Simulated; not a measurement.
**SeBr− (singlet): one geometry, many settings**

Aim: run SeBr− (singlet) at one geometry under a spread of methods and options, and see what each costs and gives.

The runs use an electronic-structure code, Gaussian basis; the settings change from run to run.

8 further runs of the same task are left out: 2 that didn't finish, 6 set aside as unsound or not needed. Runs told in other sessions of the task aren't counted.

**1. The system**

The geometry is a PBE0/def2-TZVPD stationary point (not a proven minimum). No spin-orbit coupling is included. The filled d shell of Se, Br may be among the frozen orbitals whatever the setting's name suggests.

2 atoms, charge -1, spin multiplicity 1.

Atoms are counted from 1 here; the program's logs count them from 0.

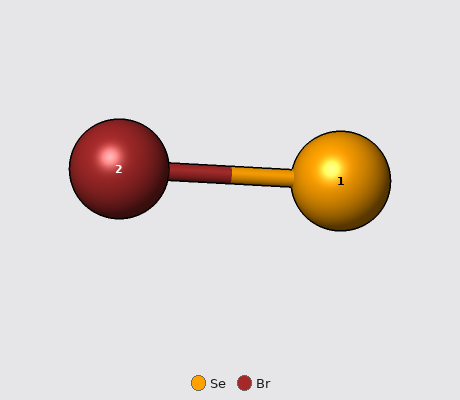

The geometry (selenium orange, bromine red); atoms are numbered from 1 in the order of the file.

**2. MP2 on RHF/6-31G**

Input file in.yaml:

```yaml
crystal:
  periodic: [false, false, false]
  atoms:
    - {symbol: Se, position_ang: [0.000000, 0.000000, 0.000000]}
    - {symbol: Br, position_ang: [0.000000, 0.000000, 2.381000]}
basis:
  gaussian: {orbitals: 6-31G}
total_charge: -1
magnetization: {spin_polarized: false}
correlation: {method: mp2, electrons: outside_noble_gas}
```

Launch:

```bash
$ dft run in.yaml --threads 1 --pin off --events-out ev --progress --plain --max-ram 2393MiB
```

The program printed:

```text
Functional definition: HF
  name "HF"
  cite "Fock, Z. Phys. 61, 126 (1930) doi:10.1007/BF01340294"
  parent pbe
  exchange = exact_x
  correlation = 0
516 factors; integrals over basis functions are off by at most 7.4e-4 eV
mean field evaluation 1: about -135283.1450 eV, gradient 1.6e1 eV
mean field evaluation 2: about -135283.1524 eV, gradient 1.6e1 eV
mean field evaluation 4: about -135284.0091 eV, gradient 1.3e0 eV
mean field evaluation 8: about -135284.0190 eV, gradient 1.2e-4 eV
mean field -135284.01899876 eV, -4971.5959994028 hartree, gradient 3.8e-6 eV, S^2 0.000000; 0 other end points of the search recorded, 0 dependent functions left out
28 core orbitals not correlated: weight in the atoms' cores, before any rotation towards them, 1.000 or more for the frozen orbitals, at most 0.000 for the correlated occupied ones
reference -135284.01899876 eV, -4971.5959994028 hartree; 7, 7 occupied and 23, 23 virtual orbitals, 516 factors
second order -2.18134752 eV of doubles, -0.00000000 eV of singles
Total energy: -135286.20034628 eV, -4971.6761624457 hartree
```

Run time: 1 s. Hardware: 1 thread of Arm Neoverse V1, shared host.

**3. CCSD(T) on RHF/STO-3G**

in.yaml, as its differences from that of step 2:

```diff
@@ -6,5 +6,6 @@
 basis:
-  gaussian: {orbitals: 6-31G}
+  gaussian: {orbitals: STO-3G}
 total_charge: -1
 magnetization: {spin_polarized: false}
-correlation: {method: mp2, electrons: outside_noble_gas}
+correlation: {method: ccsd_t, electrons: valence}
+output: {forces: true}
```

Launched as before.

The program printed (excerpt; [...] marks lines left out):

```text
Functional definition: HF
  name "HF"
  cite "Fock, Z. Phys. 61, 126 (1930) doi:10.1007/BF01340294"
  parent pbe
[...]
353 factors; integrals over basis functions are off by at most 1.3e-5 eV
[...]
mean field -133829.22990203 eV, -4918.1334861897 hartree, gradient 1.1e-6 eV, S^2 0.000000; 0 other end points of the search recorded, 0 dependent functions left out
18 core orbitals not correlated: weight in the atoms' cores, before any rotation towards them, 1.000 or more for the frozen orbitals, at most 0.000 for the correlated occupied ones
reference -133829.22990203 eV, -4918.1334861897 hartree; 17, 17 occupied and 1, 1 virtual orbitals, 353 factors
second order -0.34457372 eV of doubles, -0.00000000 eV of singles
cycle   1  -0.43527342 eV  change   -9.1e-2 eV  update   3.3e-2
[...]
cycle   9  -0.48948520 eV  change    3.6e-7 eV  update   1.1e-6
perturbative correction -0.00000000 eV, -0.0000000000 hartree
[...]
Total energy: -133829.71938724 eV, -4918.1514744392 hartree
Atom 0 at     0.000000     0.000000     0.000000 Å, force    -0.000000    -0.000000    -0.175552 eV/Å
Atom 1 at     0.000000     0.000000     2.381000 Å, force     0.000000     0.000000     0.175552 eV/Å
Dipole moment:     0.000000     0.000000     0.395905 e Å
```

It took 0.63 s on 1 thread of Arm Neoverse V1, shared host.

From the report: correlation -0.4895 eV; T1 0.003; largest double amplitude 0.12.

**4. CCSD/def2-mTZVP**

Input file in.yaml:

```yaml
crystal:
  periodic: [false, false, false]
  atoms:
    - {symbol: Se, position_ang: [0.000000, 0.000000, 0.000000]}
    - {symbol: Br, position_ang: [0.000000, 0.000000, 2.381000]}
basis:
  gaussian: {orbitals: def2-mTZVP}
total_charge: -1
magnetization: {spin_polarized: false}
hamiltonian: {xc: {name: r2SCAN}}
correlation: {method: ccsd, electrons: outside_noble_gas}
```

Launched as before.

The program printed (excerpt; [...] marks lines left out):

```text
Functional definition: r2SCAN
  name "r2SCAN"
  cite "Furness, Kaplan, Ning, Perdew & Sun, J. Phys. Chem. Lett. 11, 8208 (2020) doi:10.1021/acs.jpclett.0c02405"
  cite "Furness, Kaplan, Ning, Perdew & Sun, J. Phys. Chem. Lett. 11, 9248 (2020) doi:10.1021/acs.jpclett.0c03077"
  parent r2scan
[...]
645 factors; integrals over basis functions are off by at most 1.0e-3 eV
[...]
mean field -135397.01831024 eV, -4975.7486475059 hartree, gradient 2.7e-7 eV, S^2 0.000000; 0 other end points of the search recorded, 0 dependent functions left out
28 core orbitals not correlated: weight in the atoms' cores, before any rotation towards them, 1.000 or more for the frozen orbitals, at most 0.000 for the correlated occupied ones
reference -135302.89465714 eV, -4972.2896670538 hartree; 7, 7 occupied and 37, 37 virtual orbitals, 645 factors
second order -6.92135622 eV of doubles, -0.21608817 eV of singles
cycle   1  -7.38401995 eV  change   -2.5e-1 eV  update   5.5e-2
[...]
cycle   8  -7.55558442 eV  change   -6.8e-6 eV  update   1.4e-5
Total energy: -135310.45024155 eV, -4972.5673296597 hartree
```

Wall time 4.1 s (1 thread of Arm Neoverse V1, shared host).

From the report: correlation -7.5556 eV; T1 0.011; largest double amplitude 0.08. The orbitals are Kohn-Sham ones, so correlation energy and T1 don't compare with those on Hartree-Fock orbitals.

**5. CISD/def2-mTZVP**

Input file in.yaml:

```yaml
crystal:
  periodic: [false, false, false]
  atoms:
    - {symbol: Se, position_ang: [0.000000, 0.000000, 0.000000]}
    - {symbol: Br, position_ang: [0.000000, 0.000000, 2.381000]}
basis:
  gaussian: {orbitals: def2-mTZVP}
total_charge: -1
correlation: {active_space: {ras: {orbitals: [7, 0, 37], electrons: 14, max_holes: 2, max_particles: 2}, fixed_orbitals: true}}
output: {forces: true}
```

The command is unchanged.

The program printed:

```text
Functional definition: HF
  name "HF"
  cite "Fock, Z. Phys. 61, 126 (1930) doi:10.1007/BF01340294"
  parent pbe
  exchange = exact_x
  correlation = 0
645 factors; integrals over basis functions are off by at most 1.0e-3 eV
mean field evaluation 1: about -135302.4354 eV, gradient 1.9e1 eV
mean field evaluation 2: about -135302.4493 eV, gradient 1.9e1 eV
mean field evaluation 4: about -135303.4746 eV, gradient 1.4e0 eV
mean field evaluation 8: about -135303.4859 eV, gradient 2.3e-4 eV
mean field -135303.48586871 eV, -4972.3113936782 hartree, gradient 2.4e-6 eV, S^2 0.000000; 0 other end points of the search recorded, 0 dependent functions left out
reference -135303.48586871 eV, -4972.3113936782 hartree; 35, 35 occupied and 37, 37 virtual orbitals, 645 factors
state -135310.16100770 eV, -4972.5567005118 hartree
the calculation of the forces begins
Total energy: -135310.16100770 eV, -4972.5567005118 hartree
Atom 0 at     0.000000     0.000000     0.000000 Å, force    -0.000000    -0.000000    -0.704885 eV/Å
Atom 1 at     0.000000     0.000000     2.381000 Å, force     0.000000     0.000000     0.704885 eV/Å
Dipole moment:     0.000000    -0.000000     0.345452 e Å
```

It took 4.1 s on 1 thread of Arm Neoverse V1, shared host.

From the report: 24,772 determinants.

**6. NEVPT2(2,7)/cc-pVDZ**

Input file in.yaml:

```yaml
crystal:
  periodic: [false, false, false]
  atoms:
    - {symbol: Se, position_ang: [0.000000, 0.000000, 0.000000]}
    - {symbol: Br, position_ang: [0.000000, 0.000000, 2.381000]}
basis:
  gaussian: {orbitals: cc-pVDZ}
total_charge: -1
correlation: {method: sc_nevpt2, electrons: outside_noble_gas, active_space: {window: {electrons: 2, orbitals: 7}, states: [{multiplicity: 1, weights: [1, 0.5]}], root: 0}}
accuracy: high
output: {forces: true}
```

Launched as before.

The program printed (excerpt; [...] marks lines left out):

```text
Functional definition: HF
  name "HF"
  cite "Fock, Z. Phys. 61, 126 (1930) doi:10.1007/BF01340294"
  parent pbe
[...]
984 factors; integrals over basis functions are off by at most 4.6e-9 eV
[...]
mean field -135301.78407355 eV, -4972.2488538599 hartree, gradient 2.8e-8 eV, S^2 0.000000; 0 other end points of the search recorded, 0 dependent functions left out
reference -135301.78407355 eV, -4972.2488538599 hartree; 35, 35 occupied and 19, 19 virtual orbitals, 984 factors
state -135302.16233202 eV, -4972.2627546020 hartree
state -135299.32209495 eV, -4972.1583778152 hartree
state -135302.16233202 eV, -4972.2627546020 hartree; corrected -135307.73995983 eV, -4972.4677286436 hartree
state -135299.32209495 eV, -4972.1583778152 hartree; corrected -135305.19815885 eV, -4972.3743191805 hartree
[...]
Total energy: -135307.73995983 eV, -4972.4677286436 hartree
Atom 0 at     0.000000     0.000000     0.000000 Å, force     0.000000     0.000000    -0.608728 eV/Å
Atom 1 at     0.000000     0.000000     2.381000 Å, force    -0.000000    -0.000000     0.608728 eV/Å
Dipole moment:     0.000000    -0.000000     0.316544 e Å
```

It took 19 s on 1 thread of Arm Neoverse V1, shared host; peak memory 0.26 GiB.

From the report: 25 determinants; active occupations (of the averaged states) 1.65, 0.34, 0.00, 0.00, 0.00, 0.00, 0.00.

**7. CCSD(T) on UHF/aug-cc-pVDZ**

Input file in.yaml:

```yaml
crystal:
  periodic: [false, false, false]
  atoms:
    - {symbol: Se, position_ang: [0.000000, 0.000000, 0.000000]}
    - {symbol: Br, position_ang: [0.000000, 0.000000, 2.381000]}
basis:
  gaussian: {orbitals: aug-cc-pVDZ}
total_charge: -1
magnetization: {spin_polarized: true, initial_magnetization: 0}
correlation: {method: ccsd_t, electrons: outside_noble_gas}
accuracy: high
output: {forces: true}
```

Same command.

The program printed (excerpt; [...] marks lines left out):

```text
Functional definition: HF
  name "HF"
  cite "Fock, Z. Phys. 61, 126 (1930) doi:10.1007/BF01340294"
  parent pbe
[...]
1284 factors; integrals over basis functions are off by at most 4.6e-9 eV
[...]
mean field -135302.26573682 eV, -4972.2665546587 hartree, gradient 2.6e-8 eV, S^2 0.000000; 5 other end points of the search recorded, 0 dependent functions left out
determinant -135302.26573682 eV, -4972.2665546587 hartree, with singles and doubles -135309.51847433 eV, -4972.5330878457 hartree
determinant -135300.72055736 eV, -4972.2097703605 hartree, with singles and doubles -135307.67926287 eV, -4972.4654980714 hartree
determinant -135298.01187532 eV, -4972.1102281316 hartree, with singles and doubles -135305.13059231 eV, -4972.3718361559 hartree
28 core orbitals not correlated: weight in the atoms' cores, before any rotation towards them, 1.000 or more for the frozen orbitals, at most 0.000 for the correlated occupied ones
reference -135302.26573682 eV, -4972.2665546587 hartree; 7, 7 occupied and 37, 37 virtual orbitals, 1284 factors
second order -6.63158723 eV of doubles, -0.00000000 eV of singles
cycle   1  -7.25275862 eV  change   -2.1e-5 eV  update   3.2e-4
[...]
cycle  16  -7.25276010 eV  change  -4.9e-10 eV  update  8.3e-10
perturbative correction -0.23585855 eV, -0.0086676420 hartree
[...]
Total energy: -135309.75435548 eV, -4972.5417563184 hartree
Atom 0 at     0.000000     0.000000     0.000000 Å, force    -0.000000    -0.000000    -0.839705 eV/Å
Atom 1 at     0.000000     0.000000     2.381000 Å, force     0.000000     0.000000     0.839705 eV/Å
Dipole moment:    -0.000000     0.000000     0.417391 e Å
```

It took 39 s on 1 thread of Arm Neoverse V1, shared host; peak memory 0.37 GiB.

From the report: ⟨S²⟩ of the determinant 0.000 (pure singlet: 0.00); correlation -7.4886 eV; T1 0.013; largest double amplitude 0.06.

**8. All runs side by side**

Where basis and cores are those of an earlier RCCSDT(Q)/aug-cc-pVDZ run (-135309.7940 eV), and the records show the same count of frozen orbitals and kind of state, the miss against it is given; a blank cell means that this couldn't be shown.

| level | correlated | functions | energy (eV) | from RCCSDT(Q) (meV) | time |
| --- | --- | --- | --- | --- | --- |
| MP2 on RHF/6-31G | outside noble gas | 58 | -135286.2003 |  | 1 s |
| CCSD(T) on RHF/STO-3G | valence | 36 | -133829.7194 |  | 0.63 s |
| CCSD/def2-mTZVP (on r2SCAN orbitals) | outside noble gas | 72 | -135310.4502 |  | 4.1 s |
| CISD/def2-mTZVP | outside noble gas | 72 | -135310.1610 |  | 4.1 s |
| NEVPT2(2,7)/cc-pVDZ (lowest root of an average) | outside noble gas | 54 | -135307.7400 |  | 19 s |
| CCSD(T) on UHF/aug-cc-pVDZ | outside noble gas | 72 | -135309.7544 | 39.7 | 39 s |

**9. Outcome**

| quantity | value |
| --- | --- |
| runs | 6 |
| quickest | CCSD(T) on RHF/STO-3G, 0.63 s |
| slowest | CCSD(T) on UHF/aug-cc-pVDZ, 39 s |

**Reading.** Total energies in different bases, with other cores or another treatment of relativity can't be set against each other. «valence» and «outside noble gas» are the program's key words; the logs give how many orbitals each freezes, and for Ga to Kr the 3d shell needn't follow the word's plain sense. CCSD(T) on UHF/aug-cc-pVDZ took 61 times as long as CCSD(T) on RHF/STO-3G; the jobs differ in more than the method.
